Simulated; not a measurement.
In doubt: masses and optical values from hybrid runs of this build are listed as unsure (in some of the runs), which bears on the screening that GW takes from such a start.

The crystal is Zr3N4 (I-43d).

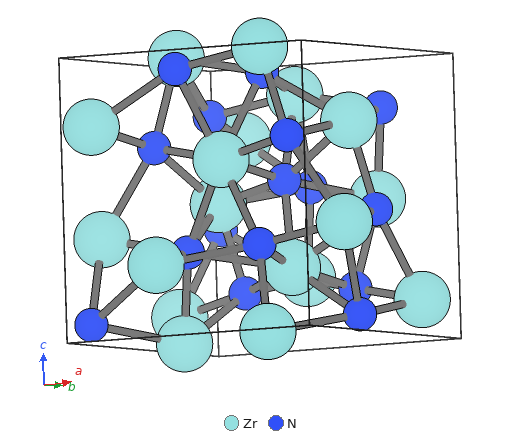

The structure (zirconium light teal, nitrogen blue). Some periodic images of atoms are drawn too.

Symmetry: I-43d, No. 220, cubic system. The conventional cell has a = 6.740 Å, b = 6.740 Å, c = 6.740 Å, α = 90.00°, β = 90.00°, γ = 90.00°. Zr has 8 N at 2.19 to 2.49 Å nearest. Nearest to N lie 6 Zr at 2.19 to 2.49 Å. Farther neighbours and most contacts between anions are not listed.

```
Zr N
1.0
    -3.37000    3.37000    3.37000
     3.37000   -3.37000    3.37000
     3.37000    3.37000   -3.37000
Zr N
6 8
Direct
  0.25000 0.62500 0.37500
  0.37500 0.25000 0.62500
  0.75000 0.87500 0.12500
  0.12500 0.75000 0.87500
  0.62500 0.37500 0.25000
  0.87500 0.12500 0.75000
  0.12600 0.12600 0.12600
  0.87400 0.50000 0.00000
  0.50000 0.00000 0.37400
  0.00000 0.87400 0.50000
  0.37400 0.50000 0.00000
  0.62600 0.62600 0.62600
  0.00000 0.37400 0.50000
  0.50000 0.00000 0.87400
```

The cell and positions come from the Crystallography Open Database and are kept as given unless a step says otherwise.

Gaps computed with an electronic-structure code without a self-energy: HSE06 1.57 eV, PBE0 2.27 eV and LDA 0.62 eV.

Estimate the G0W0@HSE06 gap with 4×4×4 mesh, 390 empty bands, screening to 108 eV, PAW set soft_1 files.

About 1.36 eV: on its mesh the run moves the gap from 1.57 eV by −0.21 eV. Among the scalar-relativistic levels given, HSE06 is nearest (+0.21 eV). Bands and cutoff are finite, so the gap is not at the basis limit. The miss can reach some tenths of an eV and take either sign; the mesh is an error of its own. The many-body steps are scalar-relativistic: spin-orbit coupling is not in them.

Measured cost of this study's runs, whether or not they are used above (Zr3N4, 14 atoms, cutoff 420 eV), all on 1 × NVIDIA H100 80GB HBM3 (shared by up to 6 runs) with 2 threads of AMD EPYC 7R13 (Zen 3), shared host:

| run | level | k-mesh | empty bands | screening cutoff | frequencies | wall time |
| --- | --- | --- | --- | --- | --- | --- |
| SCF and bands | HSE06 | 4×4×4 | – | – | – | 35 s |
| G0W0 | HSE06 | 4×4×4 | 390 | 108 eV | contour deformation | 69 s |
| SCF and bands | PBE0 | 4×4×4 | – | – | – | 33 s |
| SCF and bands | LDA | 6×6×6 | – | – | – | 6.5 s |

[Paths, hosts, dates, memory and timing lines, banners, echoed tables and standing remarks are left out of the program output.]

[Logs are printed without paths, hosts, clocks, repeated set-up lines and the standing remarks that a program may print on its own settings, such as how far it seeks lower states.]

[Runs of the session that timed out or met a known fault of the program may be left out.]

[Cells called generated may have been cut or substituted from an entry of the Crystallography Open Database or the Materials Project.]

[Hosts, paths, dates, database ids (printed as entryN), source tags and the programs' standing remarks are cut or masked in the printed files.]
